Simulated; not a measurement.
**Run report: HfB, field-gradient calculation**

- system: HfB (2 atoms in the cell)
- method: DFT, r2SCAN, plane-wave PAW, default files, scalar-relativistic, no spin polarisation

It belongs to a series of runs on one base structure; here: functional r2SCAN at the relaxed positions. Figures and captions count atoms from 1; the log counts them from 0 in places.

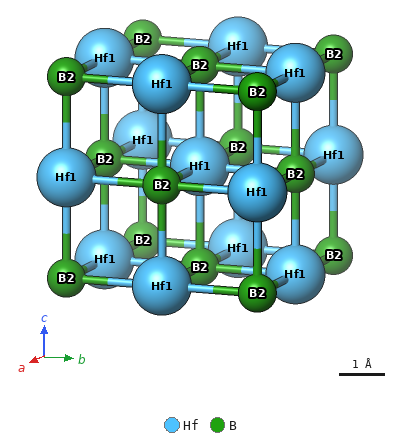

The structure as given in the input (ball-and-stick view of the cell 4 times as large as that of the calculation, set on its symmetry axes, seen slightly off an axis; atoms are numbered from 1 in the order of the input). Near neighbours in the crystal (not all of them lie inside the picture): Hf has 6 B at 2.31 Å; B has 6 Hf at 2.31 Å.

## Results in brief

| quantity | value |
| --- | --- |
| outcome | converged |
| space group (tolerance 0.01 Å) | Fm-3m (225) |
| electrons treated | 29 |
| free energy | −15890.2902 eV |
| Fermi energy | 19.584 eV |
| pressure | 29.01 GPa |
| field gradient V_zz (10²¹ V/m²) | zero at all sites |
| largest force (length of the vector) | under 0.001 eV/Å |
| hardware | 1 thread of Arm Neoverse V1, 112 GiB of memory available, shared host |
| wall time | 8.6 s |
| peak memory | 0.45 GiB |

## Remarks

The program warns: the field gradients leave out spin–orbit coupling. Spin–orbit coupling is left out, which matters for Hf. The cell is under a pressure of 29 GPa at this level, so it is not at its equilibrium volume.

## Input file
```yaml
crystal:
  lattice:
    - [0.0, 2.31, 2.31]
    - [2.31, 0.0, 2.31]
    - [2.31, 2.31, 0.0]
  atoms:
    - { symbol: Hf, position: [0.5, 0.5, 0.5] }
    - { symbol: B, position: [0.0, 0.0, 0.0] }
kpoints:
  mp_grid: { grid: [12, 12, 12] }
scf:
  occupations: { method: fermi_dirac, width: 0.05 }
hamiltonian:
  xc: r2scan
  pseudopotentials: { kind: paw }
output:
  forces: true
  stress: true
  populations: true
  efg:
    quadrupole_moments_barn: { Hf: 3.365, B: 0.04059 }
    contact_densities: true
  write_density: true
  write_potential: true
  elf: true
  volumetric_format: npy
```

Launch command:
```bash
dft run input.yaml --threads 1 --pin off --max-ram 3072MiB --backend cpu --events-out ev --progress --plain --runs-dir out
```

## The program's output
```
Hf: output.efg is read without spin–orbit coupling, which moves field gradients at and beside such atoms by some per cent and up to a factor of two; PAW files take it under magnetization.noncollinear and magnetization.spin_orbit
Engine: dft, aarch64-unknown-linux-gnu
Pseudopotentials: kind: paw
Pseudopotential: Hf, paw, valence charge 26, recommended cutoff 500 eV (meta_gga), Hf.paw
Pseudopotential: B, paw, valence charge 3, recommended cutoff 500 eV (meta_gga), B.paw
Functional definition: r2SCAN
  parameter k0 = 0.174
  parameter k1 = 0.065
  parameter a1 = 4.9479
  exchange = r2scan_x(k0 = k0, k1 = k1, a1 = a1)
  correlation = r2scan_c
Crystal: 2 atoms, lattice volume = 24.653 Å³
Basis set: ecut = 500 eV, 609 PW (Γ), exchange–correlation on 96×96×96 points (64 copies of the dense FFT grid, shifted against one another)
Bands: 19, of which v1, the nominal top of the filled ones, is band 15 counted from 1 (14 counted from 0)
Symmetry: 48 space group operations
Space group: Fm-3m (ITA 225), of the structure as read, at distance tolerance 2.9e-5 Å
k-points: 72 of 1728
Non-local potential: Hf, projectors of the file, l = 0: 3, l = 1: 2, l = 2: 2, l = 3: 3
Non-local potential: B, projectors of the file, l = 0: 2, l = 1: 2, l = 2: 1
PAW form: soft (Blöchl's): semilocal exchange-correlation on the pseudo side does not see the compensation charge
PAW frozen core: Hf, regenerated for the run's functional (the file was generated under x = pbe(κ = 0.804, μ = 0.2195149727645171), c = pbe(β = 0.06672455060314922))
PAW frozen core: B, regenerated for the run's functional (the file was generated under x = pbe(κ = 0.804, μ = 0.2195149727645171), c = pbe(β = 0.06672455060314922))
PAW one-centre angular grid: Hf, 974 points (default); XC on 160 Gauss nodes
PAW one-centre angular grid: B, 302 points (default); XC on 160 Gauss nodes
Initial density: superposition of atomic densities (neutral atoms: chi_scale 0, normalization atom), corrected by the library's trained network
Initial wavefunctions: pseudopotential atomic-orbital guess
Functional: x = r2scan, c = r2scan; τ floored in thin density (d = 2e-4 eV/Å³)
SCF iter   1: F=—  HF=-15890.259912 eV  |F-HF|=—  |Δ(HF+E_count)|=         —  Δρ=8.30e-3  dr2=1.32e-2  dr2_τ=1.21e-1  ethr=1.77e-3  ⟨swp⟩=5.2  Hψ=5660  notcnv=0
preconditioner: auto → Kerker (q_TF=auto, 2.803 Å⁻¹)  [metal: Δε(μ)=0.130 eV  Ē_g=19.074 eV  σ=0.050 eV  W_gap=0.48  n_scr=14 (ndim 8)  ℏωp=38.9 eV  f_vac=0.000  D(μ)=0.60/eV (n_scr^D=0)]
SCF iter   2: F=—  HF=-15890.290211 eV  |F-HF|=—  |Δ(HF+E_count)|=   3.03e-2  Δρ=3.30e-3  dr2=9.95e-4  dr2_τ=9.59e-4  ethr=4.54e-5  ⟨swp⟩=2.0  Hψ=3298  notcnv=0  defer=15
SCF iter   3: F=—  HF=-15890.289385 eV  |F-HF|=—  |Δ(HF+E_count)|=   8.26e-4  Δρ=2.75e-3  dr2=7.37e-4  dr2_τ=9.94e-5  ethr=3.43e-6  ⟨swp⟩=2.0  Hψ=2378  notcnv=0  defer=15
SCF iter   4: F=—  HF=-15890.290145 eV  |F-HF|=—  |Δ(HF+E_count)|=   7.60e-4  Δρ=3.40e-4  dr2=1.93e-5  dr2_τ=1.33e-5  ethr=2.54e-6  ⟨swp⟩=2.0  Hψ=2397  notcnv=0  defer=15
SCF iter   5: F=—  HF=-15890.290163 eV  |F-HF|=—  |Δ(HF+E_count)|=   1.83e-5  Δρ=1.47e-4  dr2=4.67e-6  dr2_τ=1.94e-7  ethr=6.65e-8  ⟨swp⟩=2.0  Hψ=2384  notcnv=0  defer=15
SCF iter   6: F=—  HF=-15890.290166 eV  |F-HF|=—  |Δ(HF+E_count)|=   2.79e-6  Δρ=2.70e-5  dr2=1.71e-7  dr2_τ=3.17e-8  ethr=1.61e-8  ⟨swp⟩=2.0  Hψ=2315  notcnv=0  defer=15
SCF iter   7: F=-15890.290166 eV  HF=-15890.290166 eV  |F-HF|=3.86e-8  |Δ(HF+E_count)|=   1.22e-7  Δρ=1.35e-5  dr2=4.08e-8  dr2_τ=1.20e-9  ethr=3.45e-10  ⟨swp⟩=9.6  Hψ=9734  notcnv=0
SCF 1 converged in 7 iterations: F = -15890.290166 eV  dr2 = 4.08e-8
  greatest PAW one-centre occupation: 0.998 electrons in one spin orbital (limit 2), on the Hf atom at site 0 (counted from 0), in its partial waves of l = 3
SCF converged after 7 iterations
Free energy (F): -15890.290166 eV
Harris-Foulkes:  -15890.290166 eV  (|F-HF|=3.86e-8)
Internal energy: -15890.285074 eV  (E = F + TS)
E sigma→0 (E₀):  -15890.287620 eV
Entropy (-TS):   -0.005093 eV (-2.546 meV/atom)
Fermi energy:    19.583689 eV
--- Per-component energies (eV) ---
  E_band       = 104.424699
  E_kinetic    = 479.395937
  E_local      = -5016.652057  (includes V_loc(G=0)·N_el)
  E_nonlocal   = -1234.222967
  E_hartree    = 2392.607988
  E_xc         = -317.596197
  E_vxc        = -338.670631  (∫ρ·V_xc dr)
  E_paw        = -7034.826292  (= ΣΔE_a)
  E_vpaw       = 1412.790723  (= ΣTr[D̂ρ^β])
  E_aug_tail   = -0.000003  (compensation charges beyond the density's cutoff)
  E_vtau       = 16.565908  (kinetic-family band-sum trace: ∫τ·v_τ [+ j·A + Jᵃ·Aᵃ] dr)
  E_ewald      = -5159.294563
  E_core_change = 0.303080  (= ΣΔE_core)
  E_smearing   = -0.005093  (= −TS)
  E_closure    = -0.000000  (closes the sum)
  Σ components = -15890.290166   (vs F -15890.290166, Δ=0.00e0)
--- Forces (eV/Å), atoms counted from 1 ---
  atom   1  Hf     0.00000000    -0.00000000     0.00000000
  atom   2  B     -0.00000000     0.00000000    -0.00000000
  max |Σ_I F_I| component: 7.38e-29 eV/Å
--- Stress (GPa, compression-positive) ---
       29.011562       0.000000       0.000000
       -0.000000      29.011562       0.000000
        0.000000      -0.000000      29.011562
  P = ⅓ Tr σ = 29.0116 GPa (290.116 kbar)
--- PAW observables at the nuclei: V_zz in 10²¹ V/m², potentials from the cell's mean, atoms counted from 1 ---
  atom   1  Hf V_zz =    +0.000000   η = 0.0000   by run symmetry: forbidden   C_q = +0.0000 MHz
            electrostatic potential = -14186.438241 V   contact ρ = 7525079.615236 e/Å³
  atom   2  B  V_zz =    +0.000000   η = 0.0000   by run symmetry: forbidden   C_q = +0.0000 MHz
            electrostatic potential = -337.866979 V   contact ρ = 487.440499 e/Å³
--- Band table (eV; the first three rows and the last of 72) ---
  k-point 0: bands = ["-42.0328", "-9.8683", "-9.8683", "-9.8683", "9.3948", "9.5088", "9.5088", "9.5088", "9.5171", "9.6091", "9.6091", "9.6091", "21.9967", "21.9967", "21.9967", "23.8151", "23.8151", "23.8151", "23.9135"]
  k-point 1: bands = ["-42.0295", "-9.9227", "-9.8735", "-9.8735", "9.4914", "9.5134", "9.5134", "9.5202", "9.6046", "9.6046", "9.6092", "9.6203", "21.2651", "21.7473", "21.7473", "22.7151", "22.7151", "24.1962", "25.6793"]
  k-point 2: bands = ["-42.0205", "-10.0685", "-9.8878", "-9.8878", "9.4932", "9.5259", "9.5259", "9.5291", "9.5930", "9.5930", "9.6098", "10.2135", "19.9351", "20.6077", "20.6077", "23.0395", "23.0395", "24.6608", "27.7140"]
  k-point 71: bands = ["-41.9669", "-10.3473", "-10.3473", "-10.1417", "9.5425", "9.5493", "9.5493", "9.5503", "9.5731", "9.5731", "9.5845", "13.4299", "18.1243", "18.1243", "18.2391", "25.4399", "25.4399", "27.8931", "28.0276"]
--- Löwdin populations: 2 sites ---
  site symbol       q [e]
     0     Hf     25.4008
     1      B      3.5740
  spilling = 0.000870 (of n_electrons = 29.000000)
```

## File populations.tsv
```
# site	symbol	l	j	q
# orbitals = lowdin
# n_electrons = 29.000000
# spilling = 0.000870
0	Hf	0_5S	-	1.925156
0	Hf	0_6S	-	0.440461
0	Hf	1_5P	-	5.959289
0	Hf	2_5D	-	3.095364
0	Hf	3_4F	-	13.980540
1	B	0_2S	-	1.032000
1	B	1_2P	-	2.541954
```

## File rho_z.tsv
```
# z_ang	rho[e/angstrom^3]
# format = dft-planar-average/11
# lattice	0.000000000	2.310000000	2.310000000
# lattice	2.310000000	0.000000000	2.310000000
# lattice	2.310000000	2.310000000	0.000000000
# sites	2
# site	72	2.310000000	2.310000000	2.310000000
# site	5	0.000000000	0.000000000	0.000000000
0.000000	3.579151e-1
0.136118	3.607243e-1
0.272236	3.697235e-1
0.408354	3.891386e-1
0.544472	4.323427e-1
0.680590	5.256012e-1
0.816708	7.052010e-1
0.952826	1.004456e0
1.088944	1.431278e0
1.225062	1.945745e0
1.361181	2.454215e0
1.497299	2.832362e0
1.633417	2.972619e0
1.769535	2.832362e0
1.905653	2.454215e0
2.041771	1.945745e0
2.177889	1.431278e0
2.314007	1.004456e0
2.450125	7.052010e-1
2.586243	5.256012e-1
2.722361	4.323427e-1
2.858479	3.891386e-1
2.994597	3.697235e-1
3.130715	3.607243e-1
```

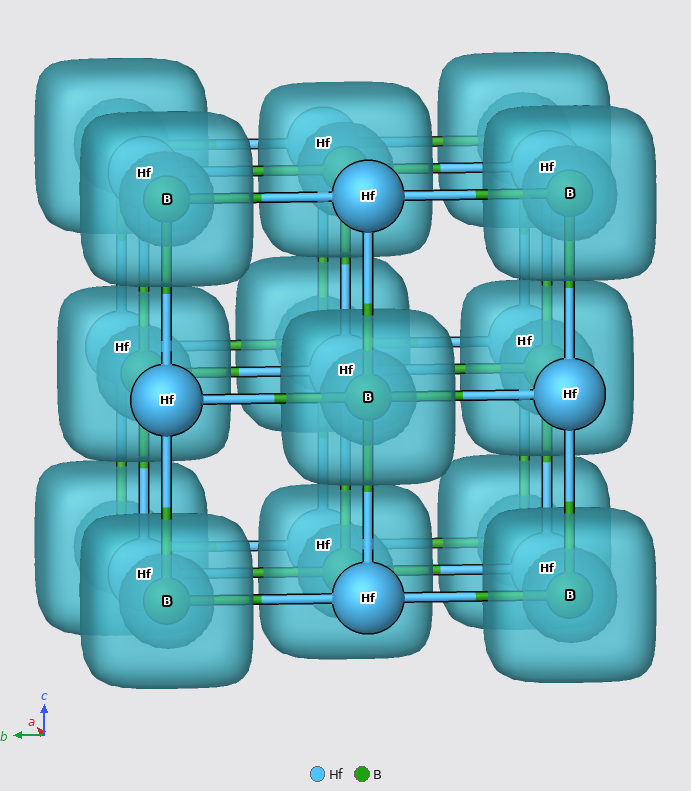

Isosurface of the ELF at 0.55 (cyan), seen at an oblique angle. Core shells and regions of very low density are left out. Sticks mark near contacts. The outline is the cell set on symmetry axes. Values along the shortest contacts: Hf–B (2.31 Å): the ELF is about 0.25 at the midpoint; no shared pair; the contact is polar. Core electrons are frozen (PAW), so the fields are smoothed inside the atomic spheres.

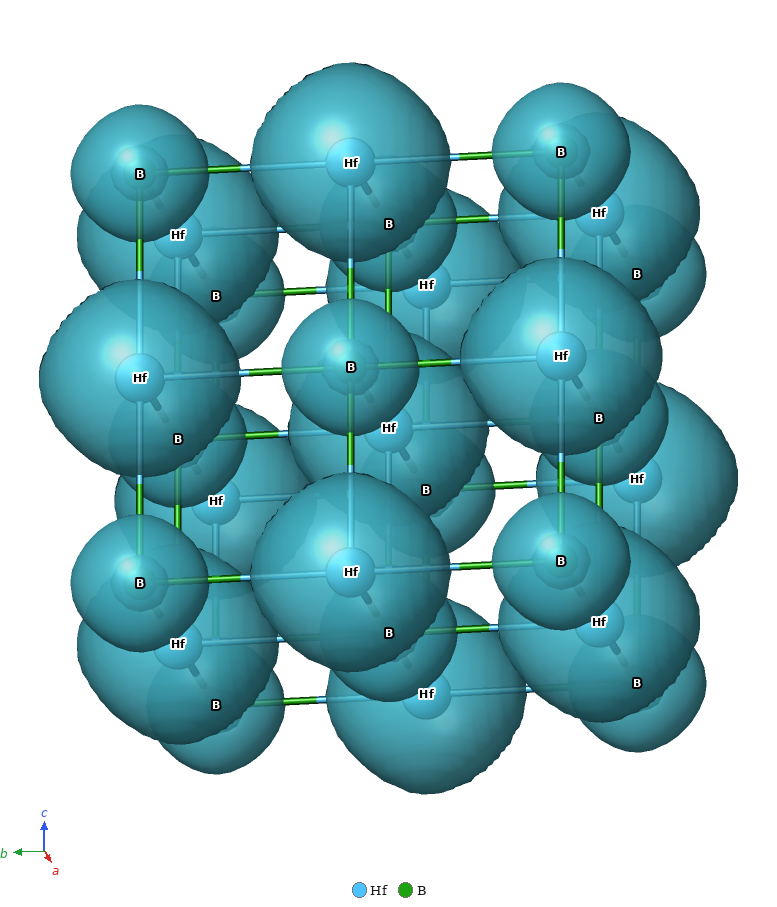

Isosurface of the valence electron density at 0.6 e/Å³ (cyan), seen at an oblique angle. Sticks mark near contacts. The outline is the cell set on symmetry axes. At this value the density breaks into separate islands; it holds about 80 % of the electrons treated as valence (semicore included). It is pinched off along the Hf–B (2.31 Å) contacts. On the grid the lowest density along these lines, outside the cores, is 0.47 e/Å³ (Hf–B, 2.31 Å).
